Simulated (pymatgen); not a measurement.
# GaFe₃: powder lines when the lattice is scaled

GaFe₃ in the hexagonal space group P6₃/mmc, with a = 5.164 Å and c = 4.218 Å (computed by DFT). Kinematic patterns for X-rays of 1 Å, computed for this cell and for copies with all axes scaled by −1.0 % and +1.0 %.

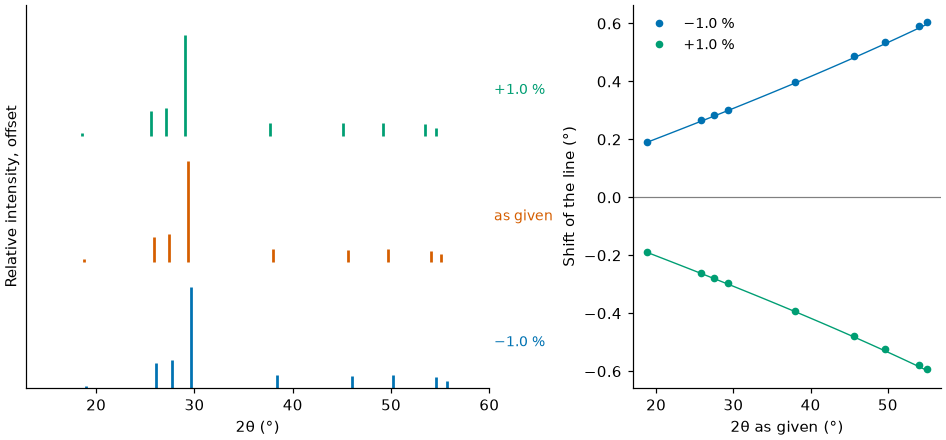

When every axis shrinks by 1.0 %, (101) at 18.76° moves by 0.19° and (401) at 55.12° by 0.61°. Differentiating Bragg's law gives Δ(2θ) = −2 tan θ · Δd/d (the curves on the right), so the same strain shifts lines at high angles most. That's why lattice constants are best taken from them. The run says nothing on whether this crystal structure is the stable one.

What the underlying runs cost (pymatgen, X-ray powder pattern, GaFe3): 3 runs, 1.5 to 1.6 s each, on 1 thread of Arm Neoverse V1, shared host.
